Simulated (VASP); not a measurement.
**A slab model of a single sheet of CdI2**

Wanted: how a single sheet of CdI2 relaxes, and what it costs to take an electron out.

Main program and level: VASP 6.6.1; PBEsol; plane waves and PAW (I, Cd).

### 1. The starting structure

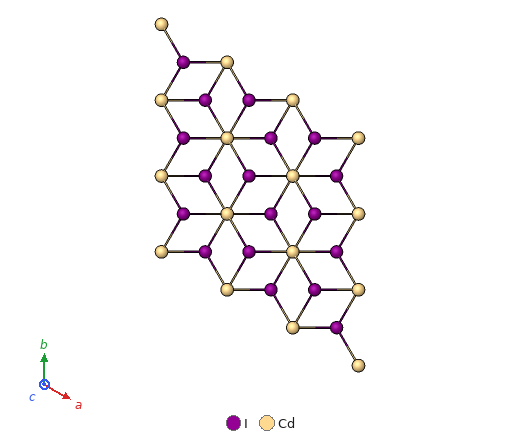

The starting structure, seen from above (iodine purple, cadmium orange). 3×3×1 cells are drawn. Some periodic images of atoms are drawn too.

The cell holds 3 atoms: 2 I and 1 Cd. Cell: a = 4.346 Å, b = 4.346 Å, c = 18.444 Å, α = 90.0°, β = 90.0°, γ = 120.0°. It derives from CdI2. 1 sheet cut from a layered arrangement of the crystal. Vacuum lies along c.

Coordinates:

```cif
data_structure
_symmetry_space_group_name_H-M 'P 1'
_symmetry_Int_Tables_number 1
_cell_length_a 4.3463
_cell_length_b 4.3463
_cell_length_c 18.4439
_cell_angle_alpha 90.000
_cell_angle_beta 90.000
_cell_angle_gamma 120.000
_cell_volume 301.74
loop_
_atom_site_label
_atom_site_type_symbol
_atom_site_fract_x
_atom_site_fract_y
_atom_site_fract_z
_atom_site_occupancy
I1 I 0.33333 0.66667 0.59336 1
I2 I 0.66667 0.33333 0.40664 1
Cd3 Cd 0.00000 0.00000 0.49998 1
```

### 2. Surface relaxation

All atoms relax at the fixed cell.

INCAR reads:

```
SYSTEM = CdI2
PREC = Normal
ENCUT = 300
EDIFF = 1E-05
NELM = 120
ISMEAR = 0
SIGMA = 0.05
LREAL = .FALSE.
ALGO = Fast
GGA = PS
NBANDS = 19
LORBIT = 11
LWAVE = .FALSE.
LCHARG = .FALSE.
KPAR = 2
IBRION = 2
NSW = 40
ISIF = 2
EDIFFG = -0.03
POTIM = 0.4
MAXMIX = 40
IDIPOL = 3
LDIPOL = .TRUE.
DIPOL = 0.5 0.5 0.5
```

POSCAR reads:

```
CdI2
1.0
    4.3463284610      0.0000000000      0.0000000000
   -2.1731642310      3.7640308610      0.0000000000
    0.0000000000      0.0000000000     18.4438929012
I Cd
2 1
Direct
    0.3333333330      0.6666666670      0.5933613340
    0.6666666670      0.3333333330      0.4066386660
    0.0000000000      0.0000000000      0.4999806570
```

KPOINTS reads:

```
Automatic mesh
0
Gamma
6 6 1
0 0 0
```

PAW data sets: I and Cd (PBE family, release 64).

On the command line:

```sh
mpirun -np 2 vasp_std
```

The program printed:

```text
[banner, memory and clock lines left out]
running    2 mpi-ranks, on    1 nodes
 distrk:  each k-point on    1 cores,    2 groups
 distr:  one band on    1 cores,    1 groups

 POSCAR found type information on POSCAR I Cd
 POSCAR found :  2 types and       3 ions
|                                                                             |
|               ----> ADVICE to this user running VASP <----                  |
|                                                                             |
|     You enforced a specific xc type in the INCAR file but a different       |
|     [... a line on the potential file left out ...]
|     I HOPE YOU KNOW WHAT YOU ARE DOING!                                     |
|                                                                             |

 LDA part: xc-table for (Slater+PW92), standard interpolation
 POSCAR, INCAR and KPOINTS ok, starting setup
 FFT: planning ... GRIDC
 FFT: planning ... GRID_SOFT
 FFT: planning ... GRID
 WAVECAR not read
 entering main loop
       N       E                     dE             d eps       ncg     rms          rms(c)
DAV:   1     0.164086718178E+03    0.16409E+03   -0.70783E+03   269   0.663E+02
DAV:   2     0.659885541599E+01   -0.15749E+03   -0.15391E+03   378   0.181E+02
DAV:   3    -0.633103322024E+01   -0.12930E+02   -0.12895E+02   313   0.631E+01
DAV:   4    -0.666452013119E+01   -0.33349E+00   -0.33341E+00   374   0.974E+00
DAV:   5    -0.666704292112E+01   -0.25228E-02   -0.25228E-02   350   0.897E-01    0.555E+00
RMM:   6    -0.633293002456E+01    0.33411E+00   -0.58985E-01   266   0.436E+00    0.473E+00
RMM:   7    -0.629994277408E+01    0.32987E-01   -0.17669E-01   266   0.180E+00    0.180E+00
RMM:   8    -0.629667498212E+01    0.32678E-02   -0.11983E-02   266   0.858E-01    0.299E-01
RMM:   9    -0.629667842416E+01   -0.34420E-05   -0.16616E-03   266   0.257E-01    0.102E-01
RMM:  10    -0.629678563133E+01   -0.10721E-03   -0.28650E-04   274   0.102E-01    0.234E-02
RMM:  11    -0.629686210049E+01   -0.76469E-04   -0.53691E-05   228   0.487E-02    0.119E-02
RMM:  12    -0.629691174973E+01   -0.49649E-04   -0.13617E-05   184   0.225E-02    0.966E-03
RMM:  13    -0.629695511466E+01   -0.43365E-04   -0.49226E-06   176   0.120E-02    0.562E-03
RMM:  14    -0.629696410762E+01   -0.89930E-05   -0.14115E-06   135   0.670E-03
   1 F= -.62969641E+01 E0= -.62969641E+01  d E =-.629696E+01
 curvature:   0.00 expect dE= 0.000E+00 dE for cont linesearch  0.000E+00
 trial: gam= 0.00000 g(F)=  0.772E-02 g(S)=  0.000E+00 ort = 0.000E+00 (trialstep = 0.100E+01)
 search vector abs. value=  0.772E-02
 bond charge predicted
       N       E                     dE             d eps       ncg     rms          rms(c)
DAV:   1    -0.630331179535E+01   -0.63567E-02   -0.22889E-01   292   0.188E+00    0.217E-01
RMM:   2    -0.630344763247E+01   -0.13584E-03   -0.82107E-03   266   0.439E-01    0.938E-02
RMM:   3    -0.630408945550E+01   -0.64182E-03   -0.95551E-04   266   0.191E-01    0.603E-02
RMM:   4    -0.630411765702E+01   -0.28202E-04   -0.22187E-04   232   0.922E-02    0.633E-02
RMM:   5    -0.630411696423E+01    0.69278E-06   -0.48073E-05   227   0.423E-02
   2 F= -.63041170E+01 E0= -.63041170E+01  d E =-.715286E-02
[...]
3 F= -.63151098E+01 E0= -.63151098E+01  d E =-.181457E-01
[...]
4 F= -.63177538E+01 E0= -.63177538E+01  d E =-.207897E-01
 curvature:  -1.64 expect dE=-0.127E-02 dE for cont linesearch -0.127E-02
 ZBRENT: bracketing found
 ZBRENT: interpolating
 opt :   5.7000  next Energy=    -6.319926 (dE=-0.230E-01)
 bond charge predicted
       N       E                     dE             d eps       ncg     rms          rms(c)
DAV:   1    -0.631731046729E+01    0.44276E-03   -0.71588E-01   266   0.335E+00    0.362E-01
RMM:   2    -0.631959776066E+01   -0.22873E-02   -0.24540E-02   266   0.766E-01    0.979E-02
RMM:   3    -0.631982913363E+01   -0.23137E-03   -0.25998E-03   251   0.306E-01    0.478E-02
RMM:   4    -0.631988380455E+01   -0.54671E-04   -0.56180E-04   237   0.150E-01    0.448E-02
RMM:   5    -0.631988708666E+01   -0.32821E-05   -0.11870E-04   233   0.697E-02    0.291E-02
RMM:   6    -0.631988611745E+01    0.96921E-06   -0.23615E-05   180   0.305E-02
   5 F= -.63198861E+01 E0= -.63198861E+01  d E =-.229220E-01
 curvature:  -2.80 expect dE=-0.223E-05 dE for cont linesearch -0.194E-05
 trial: gam=-0.00937 g(F)=  0.797E-06 g(S)=  0.000E+00 ort = 0.732E-04 (trialstep = 0.194E+01)
 search vector abs. value=  0.104E-06
 reached required accuracy - stopping structural energy minimisation
```

Run time: 18 s. Hardware: 2 MPI ranks of AMD EPYC 7R43, shared host; peak memory 0.29 GiB; 36 s of CPU time.

The logs omit lines about the potential files and the build; timing stands in the text.

From OUTCAR (step 2):

```text
ion  position               nearest neighbor table
   1  0.333  0.667  0.593-   3 3.04   3 3.04   3 3.04
   2  0.667  0.333  0.407-   3 3.04   3 3.04   3 3.04
   3  0.000  0.000  0.500-   2 3.04   2 3.04   2 3.04   1 3.04   1 3.04   1 3.04

  LATTYP: Found a hexagonal cell.
 ALAT       =     4.3463284610
 C/A-ratio  =     4.2435570774

 Subroutine GETGRP returns: Found  6 space group operations
 (whereof  6 operations were pure point group operations)

The static configuration has the point symmetry C_3v.

 Found      7 irreducible k-points:

   k-points           NKPTS =      7   k-points in BZ     NKDIM =      7   number of bands    NBANDS=     19

   dimension x,y,z NGX =    18 NGY =   18 NGZ =   80
   dimension x,y,z NGXF=    36 NGYF=   36 NGZF=  160

   ENCUT  =  300.0 eV  22.05 Ry    4.70 a.u.   6.14  6.14 26.05*2*pi/ulx,y,z

   NELECT =      26.0000    total number of electrons

 k-points in reciprocal lattice and weights: Automatic mesh
   0.00000000  0.00000000  0.00000000       0.028
   0.16666667 -0.00000000  0.00000000       0.167
   0.33333333 -0.00000000  0.00000000       0.167
   0.50000000 -0.00000000  0.00000000       0.083
   0.16666667  0.16666667  0.00000000       0.167
   0.33333333  0.16666667  0.00000000       0.333
   0.33333333  0.33333333  0.00000000       0.056

 dipolmoment           0.000000      0.000000     -0.000103 electrons x Angstroem

 average (electrostatic) potential at core
       1 -97.9924       2 -97.9911       3 -43.9027

 E-fermi :  -3.3484

 k-point     1 :       0.0000    0.0000    0.0000
  band No.  band energies     occupation
    ...
      9      -4.1282      2.00000
     10      -3.8743      2.00000
     11      -3.8743      2.00000
     12      -3.6049      2.00000
     13      -3.6049      2.00000
     14      -0.7925      0.00000
     15       0.7883      0.00000
     16       2.5337      0.00000
     17       2.5372      0.00000
     18       2.5373      0.00000
    ...

 k-point     2 :       0.1667   -0.0000    0.0000
  band No.  band energies     occupation
    ...
      9      -4.7893      2.00000
     10      -4.2285      2.00000
     11      -4.1802      2.00000
     12      -4.0289      2.00000
     13      -3.5696      2.00000
     14      -0.2988      0.00000
     15       1.4463      0.00000
     16       2.1986      0.00000
     17       2.7717      0.00000
     18       2.9569      0.00000
    ...

 k-point     3 :       0.3333   -0.0000    0.0000
  band No.  band energies     occupation
    ...
      9      -5.8462      2.00000
     10      -4.8103      2.00000
     11      -4.7226      2.00000
     12      -3.8864      2.00000
     13      -3.6457      2.00000
     14      -0.6733      0.00000
     15       1.6422      0.00000
     16       2.7960      0.00000
     17       3.4111      0.00000
     18       3.4794      0.00000
    ...

  Total       -0.9378751     -0.9378751      0.0094211      0.0000000     -0.0000000      0.0000000
  in kB       -4.9799761     -4.9799761      0.0500247      0.0000000     -0.0000000      0.0000000
  external PRESSURE =      -3.3033091 kB  Pullay stress =       0.0000000 kB

  energy-cutoff  :      300.00
  volume of cell :      301.74
      direct lattice vectors                 reciprocal lattice vectors
     4.346328461  0.000000000  0.000000000     0.230079252  0.132836318  0.000000000
    -2.173164231  3.764030861  0.000000000     0.000000000  0.265672636  0.000000000
     0.000000000  0.000000000 18.443892901     0.000000000  0.000000000  0.054218489

 POSITION                                       TOTAL-FORCE (eV/Angst)
 -----------------------------------------------------------------------------------
     -0.00000      2.50935     10.87409        -0.000000     -0.000000     -0.002343
      2.17316      1.25468      7.56937        -0.000000     -0.000000      0.003663
     -0.00000      0.00000      9.22202         0.000000      0.000000     -0.001320
 -----------------------------------------------------------------------------------
    total drift:                               -0.000000      0.000000      0.000301

  FREE ENERGIE OF THE ION-ELECTRON SYSTEM (eV)
  ---------------------------------------------------
  free  energy   TOTEN  =        -6.3198861175 eV

  energy  without entropy=       -6.3198861174  energy(sigma->0) =       -6.31988612

 reached required accuracy - stopping structural energy minimisation

 vacuum level on the upper side and lower side of the slab         2.860         2.861

 total charge
# of ion       s       p       d       tot
------------------------------------------
    1        1.512   2.758   0.013   4.282
    2        1.512   2.758   0.013   4.282
    3        0.385   0.238   9.543  10.167
--------------------------------------------------
tot          3.409   5.753   9.569  18.730

[... 3 further parts left out ...]
```

CONTCAR:

```
CdI2
   1.00000000000000
     4.3463284609999997    0.0000000000000000    0.0000000000000000
    -2.1731642309999999    3.7640308610000002    0.0000000000000000
     0.0000000000000000    0.0000000000000000   18.4438929012000017
  I               Cd
     2     1
Direct
     0.3333333329999988    0.6666666670000012    0.5895768949478554
     0.6666666670000012    0.3333333329999988    0.4104000061644017
     0.0000000000000000    0.0000000000000000    0.5000037558877448
```

The gap is read on the k-mesh alone, so it is an upper bound where the band edges lie off the mesh. The PAW data sets were made with PBE, which is usual practice but a small mismatch for other functionals. The run keeps the 6 symmetry operations of its start, so it cannot find a distortion of lower symmetry.

Relaxation path:

| step | energy less that of the first step (eV) | largest force (eV/Å) |
| --- | --- | --- |
| 1 | 0.0000 | 0.3173 |
| 2 | -0.0072 | 0.2631 |
| 3 | -0.0181 | 0.1437 |
| 4 | -0.0208 | 0.1015 |
| 5 | -0.0229 | 0.0037 |

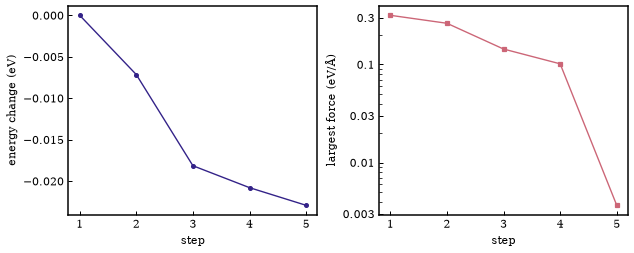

Energy and largest force along the relaxation.

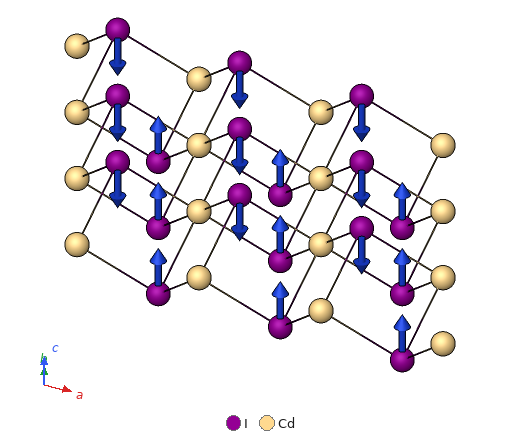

Displacements in the relaxation, exaggerated; the longest in the cell stands for 0.07 Å. 3×3×1 cells are drawn. Some periodic images of atoms are drawn too.

The atoms that moved most (Å):

```
atom     dx     dy      dz  length
  I1  0.000  0.000  -0.070   0.070
  I2  0.000  0.000   0.069   0.069
```

Final coordinates:

```xyz
3
Lattice="4.3463 0.0000 0.0000 -2.1732 3.7640 0.0000 0.0000 0.0000 18.4439" Properties=species:S:1:pos:R:3
I     0.0000    2.5094   10.8741
I     2.1732    1.2547    7.5694
Cd    0.0000    0.0000    9.2220
```

Numbers from this step:

```yaml
electronic_cycles: 42
electrons: 26
free_energy_toten: -6.320 eV
fermi_energy: -3.348 eV
metallic: no
dipole_moment: 0, 0, -1.03e-4 e·Å
gap_on_the_k_mesh: 2.543 eV
least_direct_gap_on_the_k_mesh: 2.670 eV
```

The run ended after 5 ionic steps, 0.023 eV below its first step, once the forces on the free atoms met EDIFFG = -0.03.

[end of part 1 of 2]

[Lines on the potential files, build, host, timing and source positions are cut from VASP's logs without a mark.]

[Logs are printed without paths, hosts, clocks, repeated set-up lines and the standing remarks that a program may print on its own settings, such as how far it seeks lower states.]

[Hosts, paths, dates, database ids (printed as entryN), source tags and the programs' standing remarks are cut or masked in the printed files.]

[Runs that stopped without an error message from VASP are left out.]

[In band tables of VASP the shares of atoms and orbitals are scaled to a sum of 1 inside the atoms' spheres.]
